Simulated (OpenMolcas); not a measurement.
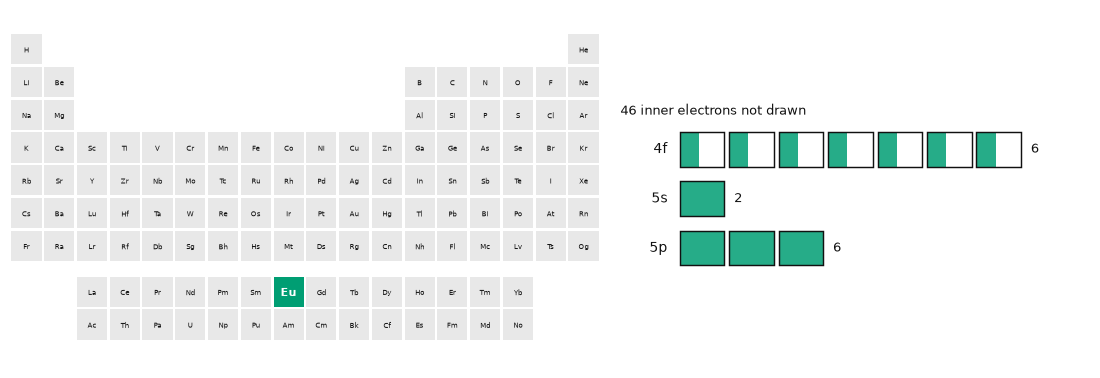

Fig. 1: Left, the place of europium in the periodic table; right, the outer shells of the leading configuration of the lowest level: a box for each of the 2l + 1 orbitals, shaded by the share of the shell that is filled, with the electron count at the right.

## Eu³⁺: multiconfigurational calculation (part 1 of 2)

- system: Eu³⁺, among 12 point charges of −1 e at 3.02 Å, cuboctahedron (Oh), whose field is part of the energies.
- method: state-averaged CASSCF, active space 6 electrons in the shell 4f, basis ANO-RCC-VDZP, DKH2 scalar Hamiltonian, spin-orbit coupling by RASSI with atomic mean-field integrals (OpenMolcas)

**Results in brief**

- outcome: converged
- energy of the lowest spin-free term: −10839.83551 hartree
- energy of the lowest spin-orbit level: −10839.85330 hartree
- largest spread among components of a term: 0.1 cm⁻¹
- hardware: 1 thread of Arm Neoverse V2, 24 GiB of memory available, shared host
- wall time: 54 s

**Notes**

Without dynamic correlation the splittings between terms come out too large, often by 20 to 50 %. To bear in mind: high states of lower spin left out of the spin-orbit mixing; point charges have no covalency; spin-free states above about 46,000 cm⁻¹ are left out of the spin-orbit step.

**The input**
```
&GATEWAY
Coord
1

Eu 0.0 0.0 0.0
Basis=ANO-RCC-VDZP
Group=XYZ
NoMove
AngMom=0.0 0.0 0.0
AMFI
XField
6 Angstrom 0
2.135462 2.135462 0.000000 -1.000000
2.135462 -2.135462 0.000000 -1.000000
0.000000 2.135462 2.135462 -1.000000
0.000000 2.135462 -2.135462 -1.000000
2.135462 0.000000 2.135462 -1.000000
2.135462 0.000000 -2.135462 -1.000000
&SEWARD
&RASSCF
FileOrb=start.orb
Symmetry=1
Spin=7
nActEl=6 0 0
Inactive=15 12
Ras2=0 7
CIRoot=7 7 1
SDav=7
CIMx=300
Iter=120 100
PrWF=0.3
OrbListing=Nothing
MaxOrb=0
>>> COPY $Project.JobIph JOB001
&RASSCF
FileOrb=start.orb
Symmetry=1
Spin=5
nActEl=6 0 0
Inactive=15 12
Ras2=0 7
CIRoot=140 140 1
SDav=140
CIMx=300
Iter=120 100
PrWF=0.3
OrbListing=Nothing
MaxOrb=0
CIOnly
>>> COPY $Project.JobIph JOB002
&RASSCF
FileOrb=start.orb
Symmetry=1
Spin=3
nActEl=6 0 0
Inactive=15 12
Ras2=0 7
CIRoot=162 162 1
SDav=588
CIMx=300
Iter=120 100
PrWF=0.3
OrbListing=Nothing
MaxOrb=0
CIOnly
>>> COPY $Project.JobIph JOB003
&RASSI
NrOfJobIphs=3 7 77 3
1 2 3 4 5 6 7
1 2 3 4 5 6 7 8 9 10 11 12 13 14 15 16 17 18 19 20 21 22 23 24 25 26 27
28 29 30 31 32 33 34 35 36 37 38 39 40 41 42 43 44 45 46 47 48 49 50 51
52 53 54 55 56 57 58 59 60 61 62 63 64 65 66 67 68 69 70 71 72 73 74 75
76 77
1 2 3
IphNames
JOB001
JOB002
JOB003
EJob
SpinOrbit
DIPRint=1.0
SOCoupling=1000.0
Subsets=2
Property=9
'ANGMOM' 1 'ANGMOM' 2 'ANGMOM' 3 'MLTPL  1' 1 'MLTPL  1' 2 'MLTPL  1' 3
'AMFI' 1 'AMFI' 2 'AMFI' 3
SOProperty=3
'ANGMOM' 1 'ANGMOM' 2 'ANGMOM' 3
```

The file start.orb holds starting orbitals from an earlier step. A driver script formed the levels outside the program, from RASSI's spin-orbit matrix and the active-space energies, averaged over the components of each term or state.

Run as:
```bash
OMP_NUM_THREADS=1 MOLCAS_MEM=2252 MOLCAS_PROJECT=a pymolcas a.inp > a.log  # once for each step of the input, in one work folder
```

**The program's output (extracts)**
```
--- SEWARD ---
Basis set label: EU.ANO-RCC...7S6P4D2F1G.

      Electronic valence basis set:
      ------------------
      Associated Effective Charge  63.000000 au
      Associated Actual Charge     63.000000 au
      Nuclear Model: Point charge

      Shell  nPrim  nBasis  Cartesian Spherical Contaminant
         s      25       7        X
         p      22       6        X
         d      15       4                 X
         f      11       2                 X
         g       4       1                 X
                  Relativistic Douglas-Kroll-Hess integrals:
                    - DKH order of Hamiltonian: 2
                    - DKH order of Properties : 0
                  Atomic mean-field integrals
--- RASSCF ---
Wave function specifications:
      -----------------------------

      Number of closed shell electrons          54
      Number of electrons in active shells       6
      Max number of holes in RAS1 space          0
      Max nr of electrons in RAS3 space          0
      Number of inactive orbitals               27
      Number of active orbitals                  7
      Number of secondary orbitals              34
      Spin quantum number                      3.0
      State symmetry                             1
Orbital specifications:
      -----------------------

      Symmetry species                           1   2
                                                ag  au
      Frozen orbitals                            0   0
      Inactive orbitals                         15  12
      Active orbitals                            0   7
      RAS1 orbitals                              0   0
      RAS2 orbitals                              0   7
      RAS3 orbitals                              0   0
      Secondary orbitals                        21  13
      Deleted orbitals                           0   0
      Number of basis functions                 36  32
      Number of CSFs                             7
      Number of root(s) required                 7
      Iter CI   SX   CI       RASSCF       Energy    max ROT     max BLB   max BLB  Level Ln srch  Step   QN
          iter iter root      energy       change     param      element    value   shift minimum  type update
 Nr of preliminary CI iterations:   1
      Total energies have been shifted. Add               -10000.00 au
        1   1    7    0  -839.67518704    0.00E+00  -9.35E-02   10  23 2 -2.95E-01*  0.00   0.00    SX    NO
        2   1    8    0  -839.78274439   -1.08E-01* -7.43E-02   12  25 1 -1.48E-01*  0.20   0.00    SX    NO
        3   1    7    0  -839.80974361   -2.70E-02* -5.43E-02    9  25 2  1.06E-01*  0.00   0.00    SX    NO
        4   1    7    0  -839.81862159   -8.88E-03* -4.41E-02   12  25 2  8.02E-02*  0.13   0.00    SX    NO
        5   1    7    0  -839.82507631   -6.45E-03* -1.74E-02    9  25 2  6.36E-02*  0.00   0.56    LS   YES
        6   1    7    0  -839.83528651   -1.02E-02* -2.02E-03    9  25 2  7.06E-03*  0.02   1.11    QN   YES
        7   1    6    0  -839.83538253   -9.60E-05* -4.26E-04   12  25 2  2.08E-04*  0.03   0.98    QN   YES
        8   1    5    0  -839.83538258   -4.80E-08* -4.21E-04   16  22 2  1.53E-04*  0.03   0.55    SX   YES
        9   1    5    0  -839.83538257    2.98E-09  -3.00E-04   16  22 2 -1.55E-04*  0.03   0.50    SX   YES
       10   1    4    0  -839.83538267   -9.59E-08* -8.74E-05   16  22 2  6.39E-05   0.03   0.71    QN   YES
       11   1    2    0  -839.83538269   -1.95E-08* -4.58E-08   12  25 2  2.88E-07   0.03   1.00    QN   YES
       12   1    1    0  -839.83538269    1.46E-11   8.79E-09   10  20 2  2.63E-08   0.03   0.00    QN   YES
      Convergence after 12 iterations
       13   1    1    0  -839.83538269   -1.27E-11   8.79E-09   10  20 2  2.89E-08   0.03   0.00    QN   YES
      Natural orbitals and occupation numbers for root  1
      sym 2:   1.000000   1.000000   1.000000   1.000000   1.000000   0.000000   1.000000
      Natural orbitals and occupation numbers for root  2
      sym 2:   1.000000   1.000000  -0.000000   1.000000   1.000000   1.000000   1.000000
      Natural orbitals and occupation numbers for root  3
      sym 2:   1.000000   1.000000   1.000000   1.000000  -0.000000   1.000000   1.000000
::    RASSCF root number  1 Total energy: -10839.83551128
::    RASSCF root number  2 Total energy: -10839.83551128
::    RASSCF root number  3 Total energy: -10839.83551128
::    RASSCF root number  4 Total energy: -10839.83545806
::    RASSCF root number  5 Total energy: -10839.83522897
::    RASSCF root number  6 Total energy: -10839.83522897
::    RASSCF root number  7 Total energy: -10839.83522897
--- RASSCF ---
Wave function specifications:
      -----------------------------

      Number of closed shell electrons          54
      Number of electrons in active shells       6
      Max number of holes in RAS1 space          0
      Max nr of electrons in RAS3 space          0
      Number of inactive orbitals               27
      Number of active orbitals                  7
      Number of secondary orbitals              34
      Spin quantum number                      2.0
      State symmetry                             1
Orbital specifications:
      -----------------------

      Symmetry species                           1   2
                                                ag  au
      Frozen orbitals                            0   0
      Inactive orbitals                         15  12
      Active orbitals                            0   7
      RAS1 orbitals                              0   0
      RAS2 orbitals                              0   7
      RAS3 orbitals                              0   0
      Secondary orbitals                        21  13
      Deleted orbitals                           0   0
      Number of basis functions                 36  32
      Number of CSFs                           140
      Number of root(s) required               140
      Iter CI   SX   CI       RASSCF       Energy    max ROT     max BLB   max BLB  Level Ln srch  Step   QN
          iter iter root      energy       change     param      element    value   shift minimum  type update
 Nr of preliminary CI iterations:   1
        1   1    0    0-10839.61207812    0.00E+00   0.00E+00   16  29 2 -1.73E-02*  0.00   0.00    SX    NO
      Natural orbitals and occupation numbers for root  1
      sym 2:   0.788853   0.821384   0.943456   0.943076   0.862048   0.846254   0.794929
      Natural orbitals and occupation numbers for root  2
      sym 2:   0.937092   0.821384   0.783009   0.787631   0.875450   0.857942   0.937492
      Natural orbitals and occupation numbers for root  3
      sym 2:   0.778803   0.884408   0.907893   0.925893   0.908116   0.816040   0.778847
::    RASSCF root number  1 Total energy: -10839.72480418
::    RASSCF root number  2 Total energy: -10839.72480418
::    RASSCF root number  3 Total energy: -10839.72476542
::    RASSCF root number  4 Total energy: -10839.72476542
::    RASSCF root number  5 Total energy: -10839.72476542
::    RASSCF root number  6 Total energy: -10839.70900284
::    RASSCF root number  7 Total energy: -10839.70898204
::    RASSCF root number  8 Total energy: -10839.70898204
::    RASSCF root number  9 Total energy: -10839.70898204
::    RASSCF root number 10 Total energy: -10839.70896653
::    RASSCF root number 11 Total energy: -10839.70896653
::    RASSCF root number 12 Total energy: -10839.70890622
::    RASSCF root number 13 Total energy: -10839.70890622
::    RASSCF root number 14 Total energy: -10839.70890622
::    RASSCF root number 15 Total energy: -10839.70876801
::    RASSCF root number 16 Total energy: -10839.70876801
::    RASSCF root number 17 Total energy: -10839.70876801
::    RASSCF root number 18 Total energy: -10839.70874230
::    RASSCF root number 19 Total energy: -10839.70874230
::    RASSCF root number 20 Total energy: -10839.70872690
::    RASSCF root number 21 Total energy: -10839.70872690
::    RASSCF root number 22 Total energy: -10839.70872690
::    RASSCF root number 23 Total energy: -10839.70312674
::    RASSCF root number 24 Total energy: -10839.70312674
::    RASSCF root number 25 Total energy: -10839.70312674
::    RASSCF root number 26 Total energy: -10839.70302990
::    RASSCF root number 27 Total energy: -10839.70302571
::    RASSCF root number 28 Total energy: -10839.70302571
::    RASSCF root number 29 Total energy: -10839.70302571
::    RASSCF root number 30 Total energy: -10839.70302191
--- RASSCF ---
Wave function specifications:
      -----------------------------

      Number of closed shell electrons          54
      Number of electrons in active shells       6
      Max number of holes in RAS1 space          0
      Max nr of electrons in RAS3 space          0
      Number of inactive orbitals               27
      Number of active orbitals                  7
      Number of secondary orbitals              34
      Spin quantum number                      1.0
      State symmetry                             1
Orbital specifications:
      -----------------------

      Symmetry species                           1   2
                                                ag  au
      Frozen orbitals                            0   0
      Inactive orbitals                         15  12
      Active orbitals                            0   7
      RAS1 orbitals                              0   0
      RAS2 orbitals                              0   7
      RAS3 orbitals                              0   0
      Secondary orbitals                        21  13
      Deleted orbitals                           0   0
      Number of basis functions                 36  32
      Number of CSFs                           588
      Number of root(s) required               162
      Iter CI   SX   CI       RASSCF       Energy    max ROT     max BLB   max BLB  Level Ln srch  Step   QN
          iter iter root      energy       change     param      element    value   shift minimum  type update
 Nr of preliminary CI iterations:   1
        1   1    0    0-10839.60451050    0.00E+00   0.00E+00   16  29 2 -1.86E-02*  0.00   0.00    SX    NO
      Natural orbitals and occupation numbers for root  1
      sym 2:   0.863820   0.868166   0.845512   0.865641   0.858645   0.851061   0.847154
      Natural orbitals and occupation numbers for root  2
      sym 2:   0.858525   0.867988   0.850497   0.864140   0.865740   0.847577   0.845533
      Natural orbitals and occupation numbers for root  3
      sym 2:   0.864998   0.867332   0.847280   0.858140   0.849710   0.846446   0.866093
::    RASSCF root number  1 Total energy: -10839.63137003
::    RASSCF root number  2 Total energy: -10839.63137003
::    RASSCF root number  3 Total energy: -10839.63137003
::    RASSCF root number  4 Total energy: -10839.62598807
::    RASSCF root number  5 Total energy: -10839.62598807
::    RASSCF root number  6 Total energy: -10839.62598807
::    RASSCF root number  7 Total energy: -10839.62598746
::    RASSCF root number  8 Total energy: -10839.62598746
::    RASSCF root number  9 Total energy: -10839.62598746
::    RASSCF root number 10 Total energy: -10839.62598247
::    RASSCF root number 11 Total energy: -10839.62598247
::    RASSCF root number 12 Total energy: -10839.62590894
::    RASSCF root number 13 Total energy: -10839.62590894
::    RASSCF root number 14 Total energy: -10839.62590894
::    RASSCF root number 15 Total energy: -10839.62586289
::    RASSCF root number 16 Total energy: -10839.62586289
::    RASSCF root number 17 Total energy: -10839.62586289
::    RASSCF root number 18 Total energy: -10839.62583772
::    RASSCF root number 19 Total energy: -10839.62583772
::    RASSCF root number 20 Total energy: -10839.62582313
::    RASSCF root number 21 Total energy: -10839.62582313
::    RASSCF root number 22 Total energy: -10839.62582313
::    RASSCF root number 23 Total energy: -10839.62581976
::    RASSCF root number 24 Total energy: -10839.62581976
::    RASSCF root number 25 Total energy: -10839.62581976
::    RASSCF root number 26 Total energy: -10839.62580888
::    RASSCF root number 27 Total energy: -10839.62163770
::    RASSCF root number 28 Total energy: -10839.62163770
::    RASSCF root number 29 Total energy: -10839.62163770
::    RASSCF root number 30 Total energy: -10839.62163138
```

(Continued in part 2.)
